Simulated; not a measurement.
# Geometry relaxation of Al6Cu4CF3 (part 1 of 3)

Al6Cu4CF3 (slab, 14 atoms in the cell), computed with DFT PBE+D3(BJ), scalar-relativistic, plane waves, PAW, no spin polarisation.

The structure derives from an entry of the Crystallography Open Database. The input holds or restrains some coordinates. Forces given for the steps count only the free coordinates. It belongs to a series of runs on one base structure; here: CF3 put at a bridge Cu-Cu site.

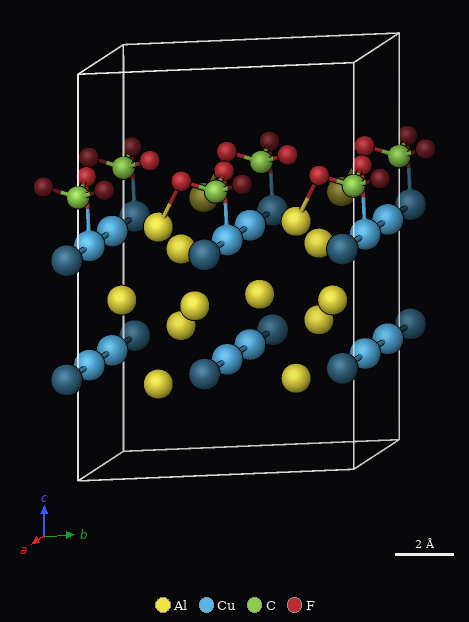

Fig. 1: The input geometry (ball-and-stick view of the 1 × 2 repeat of the cell, with the vacuum cut short, seen slightly off an axis; neighbours outside the cell are drawn fainter). An atom can appear more than once, as a periodic image.

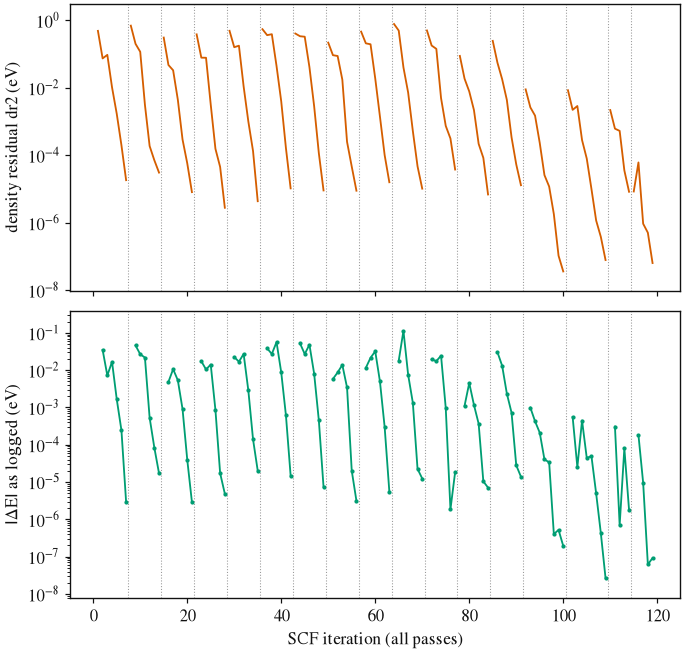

Fig. 2: Convergence of the self-consistent field: density residual dr2 and size of the energy change against the SCF iteration. The dotted lines part the SCF passes of the relaxation: geometry steps, rejected trials and re-solves on a re-selected basis. The 17 passes take 5 to 9 iterations each, 119 in all.

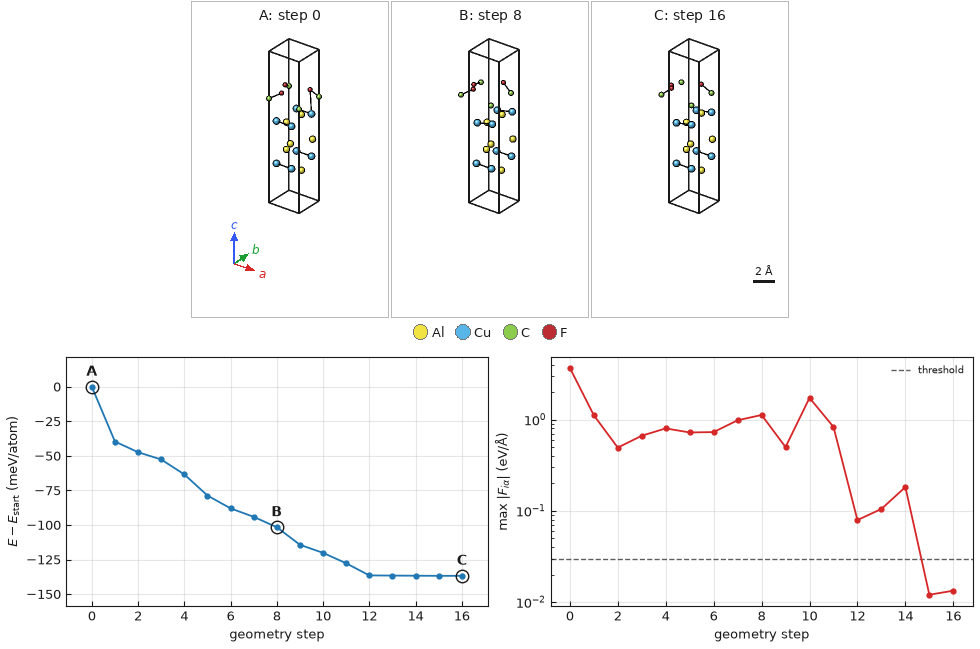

Fig. 3: Frames of the restrained relaxation (ball-and-stick view of the cell of the calculation, with the vacuum cut short, seen slightly off an axis) above the curves, on which the letters mark them (the first geometry is step 0 here and step 1 in the log).

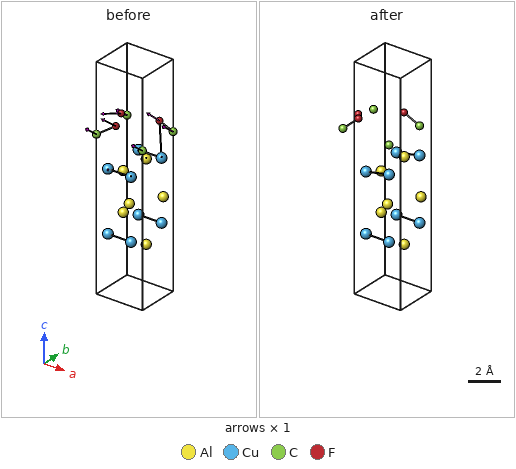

Fig. 4: Before (left) and after (right) the restrained relaxation, at one scale (ball-and-stick view of the cell of the calculation, with the vacuum cut short, seen slightly off an axis). The pink arrows give the displacements, at true length. After 16 geometry steps the energy has fallen by 137 meV per atom. The largest force component goes from 3.7 to 0.013 eV/Å. The largest move is that of F14, 1.32 Å. Largest moves by element: F 1.32 Å, C 1.21 Å, Cu 0.18 Å, Al 0.14 Å. The cell doesn't change. Among the contacts that change: C11–F14 1.330 → 2.448 Å, Al10–F14 2.293 → 1.712 Å, Cu9–F13 2.442 → 2.894 Å, C11–F12 1.330 → 1.303 Å. New bonds form: Al10–F14 (2.29 → 1.71 Å). Bonds break: C11–F14 (1.33 → 2.45 Å). Among the angles that change: Cu9–Cu8–Cu9 180.0° → 163.7°. (Atoms are counted from 1 in the order of the input.)

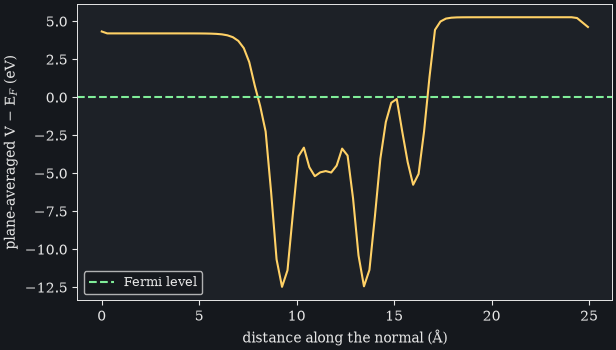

Fig. 5: Plane average of the electrostatic potential energy of an electron across the cell, from the Fermi level. The vacuum level lies 5.26 eV above the Fermi level on the upper side and 4.20 eV on the lower.

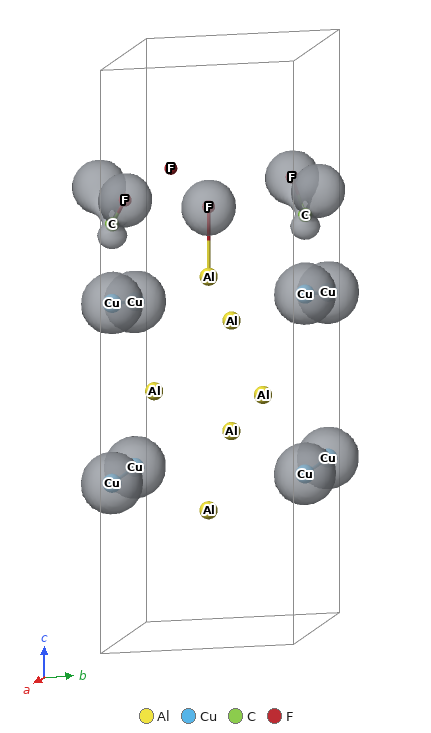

Fig. 6: Isosurface of the valence electron density at 1.5 e/Å³ (grey), seen at an oblique angle. Sticks mark near contacts. At this value the density breaks into separate islands; it holds about 65 % of the electrons treated as valence (semicore included). It is pinched off along the Al–F (1.71 Å) and Cu–Cu (2.41 Å) contacts. On the grid the lowest density along these lines, outside the cores, is 2.4 e/Å³ (C–F, 1.30 Å), 0.61 e/Å³ (Al–F, 1.71 Å) and 0.38 e/Å³ (Cu–Cu, 2.41 Å). Core electrons are frozen (PAW), so the fields are smoothed inside the atomic spheres.

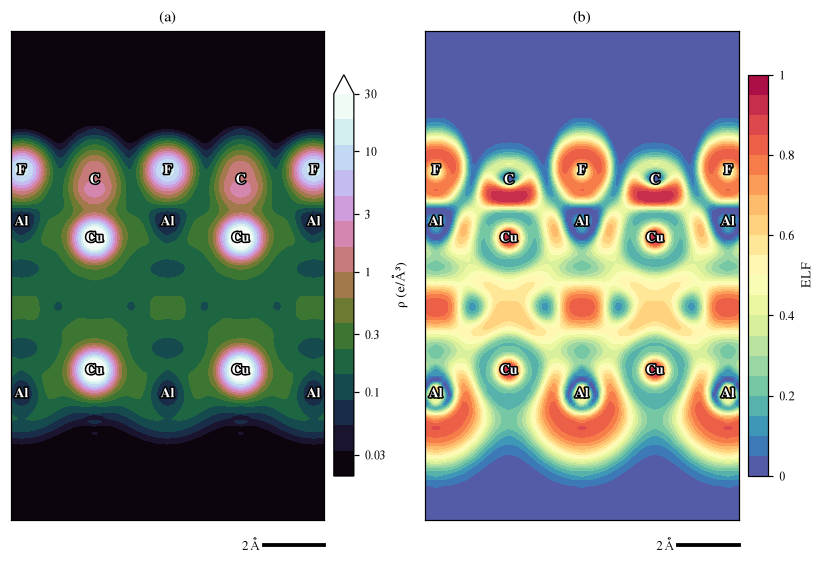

Fig. 7: (a) valence charge density (pseudo); (b) ELF on the (100) plane of the calculation cell, a cut from vacuum to vacuum. The section cuts through Al, Cu, C and F sites. Al–F (1.71 Å): ρ at the midpoint is about 0.79 e/Å³; the ELF is about 0.75 at the midpoint. The density dies away to nearly zero in the vacuum. The strong features right at Cu lie inside the PAW spheres (semicore, d or f shells) and say nothing about bonding.

The input and output of the run follow.

## The input
```yaml
crystal:
  lattice:
    - [4.8103827295, 0.0, 0.0]
    - [-2.4051913648, 4.2174816829, 0.0]
    - [0.0, 0.0, 25.2209460062]
  atoms:
    - { symbol: Al, position: [0.75, 0.5, 0.3370214582] }
    - { symbol: Cu, position: [0.75, 0.0, 0.3677216851] }
    - { symbol: Cu, position: [0.25, 0.0, 0.3677216851] }
    - { symbol: Al, position: [0.25, 0.5, 0.3984219121] }
    - { symbol: Al, position: [0.9085167269, 0.8170334537, 0.4512501318] }
    - { symbol: Al, position: [0.5914832731, 0.1829665463, 0.4512501318] }
    - { symbol: Al, position: [0.25, 0.5, 0.5064928896] }
    - { symbol: Cu, position: [0.25, 0.0, 0.5357666122] }
    - { symbol: Cu, position: [0.75, 0.0, 0.5357666122] }
    - { symbol: Al, position: [0.75, 0.5, 0.5580971539] }
    - { symbol: C, position: [1.0, 0.0, 0.6143995622] }
    - { symbol: F, position: [1.2410230021, 0.2707230268, 0.6324356339] }
    - { symbol: F, position: [0.7261176284, -0.0309919699, 0.6324356339] }
    - { symbol: F, position: [1.0328593695, -0.2397310568, 0.6324356339] }
basis:
  ecutwfc: 420
kpoints:
  mp_grid: { grid: [7, 7, 1] }
hamiltonian:
  xc: pbe
  dispersion: d3bj
scf:
  occupations: { method: gaussian, width: 0.1 }
output:
  forces: true
  eigenvalues: true
  write_density: true
  write_potential: true
  elf: true
  volumetric_format: npy
relax:
  adjacent_minimum: "off"
  f_tol: 0.03
  max_steps: 70
  constraints: [{ sites: [0, 1, 2, 3] }]
efield:
  axis: 3
  dipole_correction: true
  ramp_width: 0.04
```

Launched with:
```bash
dft run input.yaml --threads 4 --pin off --max-ram 10240MiB --backend cpu --events-out ev --progress --plain --runs-dir out
```

## The program's output
```
Engine: dft, x86_64-unknown-linux-gnu
Pseudopotentials: kind: paw
Pseudopotential: Al, paw, valence charge 3, recommended cutoff 420 eV (normal), Al.paw
Pseudopotential: Cu, paw, valence charge 19, recommended cutoff 420 eV (normal), Cu.paw
Pseudopotential: C, paw, valence charge 4, recommended cutoff 420 eV (normal), C.paw
Pseudopotential: F, paw, valence charge 7, recommended cutoff 420 eV (normal), F.paw
Functional definition: PBE
  parameter kappa = 0.804
  parameter beta = 0.06672455060314922
  exchange = pbe_x(kappa = kappa, mu = beta*pi^2/3)
  correlation = pbe_c(beta = beta)
Crystal: 14 atoms, lattice volume = 511.675 Å³
Basis set: ecut = 420 eV, 9943 PW (Γ), exchange–correlation on 72×72×360 points (8 copies of the dense FFT grid, shifted against one another)
Bands: 74, of which v1, the nominal top of the filled ones, is band 60 counted from 1 (59 counted from 0)
Symmetry: 1 space group operations
Space group: P1 (ITA 1), of the structure as read, at distance tolerance 8.0e-5 Å
k-points: 25 of 49 (time reversal used)
Non-local potential: Al, projectors of the file, l = 0: 2, l = 1: 2, l = 2: 1
Non-local potential: Cu, projectors of the file, l = 0: 3, l = 1: 2, l = 2: 3, l = 3: 1
Non-local potential: C, projectors of the file, l = 0: 2, l = 1: 2, l = 2: 1
Non-local potential: F, projectors of the file, l = 0: 2, l = 1: 2, l = 2: 1
PAW form: soft (Blöchl's): semilocal exchange-correlation on the pseudo side does not see the compensation charge
PAW one-centre angular grid: Al, 110 points (default); XC on 64 Gauss nodes
PAW one-centre angular grid: Cu, 590 points (default); XC on 64 Gauss nodes
PAW one-centre angular grid: C, 110 points (default); XC on 64 Gauss nodes
PAW one-centre angular grid: F, 110 points (default); XC on 64 Gauss nodes
Initial density: superposition of atomic densities (neutral atoms: chi_scale 0, normalization atom), corrected by the library's trained network
Initial wavefunctions: pseudopotential atomic-orbital guess
Functional: x = pbe(κ = 0.804, μ = 0.2195149727645171), c = pbe(β = 0.06672455060314922)
SCF iter   1: F=—  HF=-32400.566947 eV  |F-HF|=—  |Δ(HF+E_count)|=         —  Δρ=4.05e-3  dr2=4.85e-1  ethr=1.77e-3  p=0.081 e·Å  D=2.88e-2 V/Å  ΔV_dip=-0.73 eV  dr2_dipole=1.09e-1  V_vac-E_F(+/−)=3.34/4.06 eV  ⟨swp⟩=8.3  Hψ=9406  notcnv=0  defer=32
efield: sawtooth ramp at fractional position 0.9647 (placed from the atoms, in the widest stretch of the axis that holds none; the zero of the levels goes with the place), width 0.0400; the density the first Hamiltonian is built on has a dipole p = 0.081 e·Å; the dipole correction subtracts the counter field D = 2.88e-2 V/Å, which shifts the + side's vacuum level by -0.73 eV against the − side's; the planar-averaged density in the ramp window peaks in size at 1.3e-5 e/Å³
preconditioner: auto → LDOS  [metal: Δε(μ)=0.054 eV  Ē_g=8.447 eV  σ=0.100 eV  W_gap=0.29  n_scr=94 (ndim 8)  ℏωp=14.8 eV  f_vac=0.600  D(μ)=4.72/eV (n_scr^D=10)  β→1.0]
SCF iter   2: F=—  HF=-32400.532094 eV  |F-HF|=—  |Δ(HF+E_count)|=   3.49e-2  Δρ=4.31e-3  dr2=7.40e-2  ethr=4.07e-4  p=0.017 e·Å  D=6.09e-3 V/Å  ΔV_dip=-0.15 eV  dr2_dipole=1.10e-4  V_vac-E_F(+/−)=4.04/4.19 eV  ⟨swp⟩=3.0  Hψ=3317  notcnv=0  defer=203
SCF iter   3: F=—  HF=-32400.539275 eV  |F-HF|=—  |Δ(HF+E_count)|=   7.18e-3  Δρ=5.50e-3  dr2=9.42e-2  ethr=6.22e-5  p=0.029 e·Å  D=1.03e-2 V/Å  ΔV_dip=-0.26 eV  dr2_dipole=1.14e-3  V_vac-E_F(+/−)=3.93/4.19 eV  ⟨swp⟩=2.0  Hψ=3558  notcnv=0  defer=202
SCF iter   4: F=—  HF=-32400.522603 eV  |F-HF|=—  |Δ(HF+E_count)|=   1.67e-2  Δρ=1.59e-3  dr2=1.03e-2  ethr=6.22e-5  p=0.029 e·Å  D=1.02e-2 V/Å  ΔV_dip=-0.26 eV  dr2_dipole=6.85e-4  V_vac-E_F(+/−)=3.93/4.18 eV  ⟨swp⟩=2.0  Hψ=2420  notcnv=0  defer=202
SCF iter   5: F=—  HF=-32400.520932 eV  |F-HF|=—  |Δ(HF+E_count)|=   1.67e-3  Δρ=6.96e-4  dr2=1.70e-3  ethr=8.67e-6  p=0.028 e·Å  D=9.73e-3 V/Å  ΔV_dip=-0.25 eV  dr2_dipole=5.33e-5  V_vac-E_F(+/−)=3.94/4.19 eV  ⟨swp⟩=2.0  Hψ=2678  notcnv=0  defer=202
SCF iter   6: F=—  HF=-32400.520687 eV  |F-HF|=—  |Δ(HF+E_count)|=   2.45e-4  Δρ=1.78e-4  dr2=1.98e-4  ethr=1.43e-6  p=0.026 e·Å  D=9.36e-3 V/Å  ΔV_dip=-0.24 eV  dr2_dipole=2.21e-5  V_vac-E_F(+/−)=3.95/4.19 eV  ⟨swp⟩=2.0  Hψ=2390  notcnv=0  defer=202
SCF iter   7: F=-32400.520685 eV  HF=-32400.520690 eV  |F-HF|=5.61e-6  |Δ(HF+E_count)|=   2.88e-6  Δρ=4.09e-5  dr2=1.82e-5  ethr=1.89e-8  p=0.026 e·Å  D=9.34e-3 V/Å  ΔV_dip=-0.24 eV  dr2_dipole=1.35e-6  V_vac-E_F(+/−)=3.96/4.19 eV  ⟨swp⟩=26.4  Hψ=21052  notcnv=0
SCF 1 converged in 7 iterations: F = -32400.520685 eV  dr2 = 1.82e-5
  greatest PAW one-centre occupation: 1.000 electrons in one spin orbital (limit 2), on the Cu atom at site 8 (counted from 0), in its partial waves of l = 0
relax step   1: F+E_penalty+E_count = -32400.52068453 eV  Δ(F+E_penalty+E_count) = +0.000e0 eV  max|allowed force component| = 3.689e0 eV/Å  Δτ_max = 0.0000 Å  (7 SCF iters, dr2 threshold 2.25e-5 eV, accepted)
Initial density: handed on by an earlier stage of this run
Initial wavefunctions: those handed on with the density
iter 1 solved again at ethr=5.79e-4 eV; its pass at ethr=3.10e-3 eV (dr2=6.89e-1 eV) is discarded
SCF iter   1: F=—  HF=-32401.169905 eV  |F-HF|=—  |Δ(HF+E_count)|=         —  Δρ=1.47e-2  dr2=6.92e-1  ethr=5.79e-4  p=0.026 e·Å  D=9.34e-3 V/Å  ΔV_dip=-0.24 eV  dr2_dipole=2.13e-1  V_vac-E_F(+/−)=4.05/4.28 eV  ⟨swp⟩=1.0  Hψ=7804  notcnv=0  defer=199
efield: sawtooth ramp at fractional position 0.9647 (handed on by an earlier solve), width 0.0400; the density the first Hamiltonian is built on has a dipole p = 0.026 e·Å; the dipole correction subtracts the counter field D = 9.34e-3 V/Å, which shifts the + side's vacuum level by -0.24 eV against the − side's; the planar-averaged density in the ramp window peaks in size at 9.7e-6 e/Å³
preconditioner: auto → LDOS  [metal: Δε(μ)=0.066 eV  Ē_g=8.351 eV  σ=0.100 eV  W_gap=0.35  n_scr=94 (ndim 8)  ℏωp=14.8 eV  f_vac=0.595  D(μ)=3.45/eV (n_scr^D=8)  β→1.0]
SCF iter   2: F=—  HF=-32401.124097 eV  |F-HF|=—  |Δ(HF+E_count)|=   4.58e-2  Δρ=5.85e-3  dr2=2.00e-1  ethr=5.79e-4  p=-0.185 e·Å  D=-6.55e-2 V/Å  ΔV_dip=1.65 eV  dr2_dipole=2.38e-2  V_vac-E_F(+/−)=5.86/4.21 eV  ⟨swp⟩=3.0  Hψ=2961  notcnv=0  defer=199
SCF iter   3: F=—  HF=-32401.097543 eV  |F-HF|=—  |Δ(HF+E_count)|=   2.66e-2  Δρ=6.02e-3  dr2=1.16e-1  ethr=1.68e-4  p=-0.106 e·Å  D=-3.73e-2 V/Å  ΔV_dip=0.94 eV  dr2_dipole=6.91e-5  V_vac-E_F(+/−)=5.16/4.22 eV  ⟨swp⟩=2.0  Hψ=3581  notcnv=0  defer=190
SCF iter   4: F=—  HF=-32401.075843 eV  |F-HF|=—  |Δ(HF+E_count)|=   2.17e-2  Δρ=1.01e-3  dr2=3.12e-3  ethr=9.72e-5  p=-0.109 e·Å  D=-3.84e-2 V/Å  ΔV_dip=0.97 eV  dr2_dipole=1.54e-4  V_vac-E_F(+/−)=5.20/4.23 eV  ⟨swp⟩=2.0  Hψ=2628  notcnv=0  defer=190
SCF iter   5: F=—  HF=-32401.075315 eV  |F-HF|=—  |Δ(HF+E_count)|=   5.29e-4  Δρ=2.51e-4  dr2=1.87e-4  ethr=2.62e-6  p=-0.111 e·Å  D=-3.93e-2 V/Å  ΔV_dip=0.99 eV  dr2_dipole=1.66e-6  V_vac-E_F(+/−)=5.21/4.22 eV  ⟨swp⟩=2.1  Hψ=2850  notcnv=0  defer=190
SCF iter   6: F=—  HF=-32401.075398 eV  |F-HF|=—  |Δ(HF+E_count)|=   8.37e-5  Δρ=1.33e-4  dr2=7.11e-5  ethr=8.40e-8  p=-0.112 e·Å  D=-3.95e-2 V/Å  ΔV_dip=1.00 eV  dr2_dipole=2.37e-6  V_vac-E_F(+/−)=5.22/4.22 eV  ⟨swp⟩=24.1  Hψ=21957  notcnv=0
SCF iter   7: F=-32401.075387 eV  HF=-32401.075416 eV  |F-HF|=2.83e-5  |Δ(HF+E_count)|=   1.71e-5  Δρ=9.58e-5  dr2=3.05e-5  ethr=5.98e-8  p=-0.112 e·Å  D=-3.95e-2 V/Å  ΔV_dip=1.00 eV  dr2_dipole=1.16e-8  V_vac-E_F(+/−)=5.22/4.22 eV  ⟨swp⟩=18.8  Hψ=19753  notcnv=0
SCF 2 converged in 7 iterations: F = -32401.075387 eV  dr2 = 3.05e-5
relax step   2: F+E_penalty+E_count = -32401.07538725 eV  Δ(F+E_penalty+E_count) = -5.547e-1 eV  max|allowed force component| = 1.115e0 eV/Å  Δτ_max = 0.1948 Å  (7 SCF iters, dr2 threshold 1.00e-4 eV, accepted)
[... from here on the SCF iterations and repeated set-up lines of each step are left out, up to the last step ...]
SCF 3 converged in 7 iterations: F = -32401.183609 eV  dr2 = 8.05e-6
relax step   3: F+E_penalty+E_count = -32401.18360882 eV  Δ(F+E_penalty+E_count) = -1.082e-1 eV  max|allowed force component| = 4.928e-1 eV/Å  Δτ_max = 0.1613 Å  (7 SCF iters, dr2 threshold 7.78e-5 eV, accepted)
SCF 4 converged in 7 iterations: F = -32401.257299 eV  dr2 = 2.77e-6
```

Cost: the PBE+D3(BJ) relaxation behind this (14 atoms in its input) took 9.4 min on 4 threads of Intel Xeon Platinum 8488C (Sapphire Rapids), with a peak memory of 1.6 GiB. The host was shared, so the time is rough. The program was a development build.
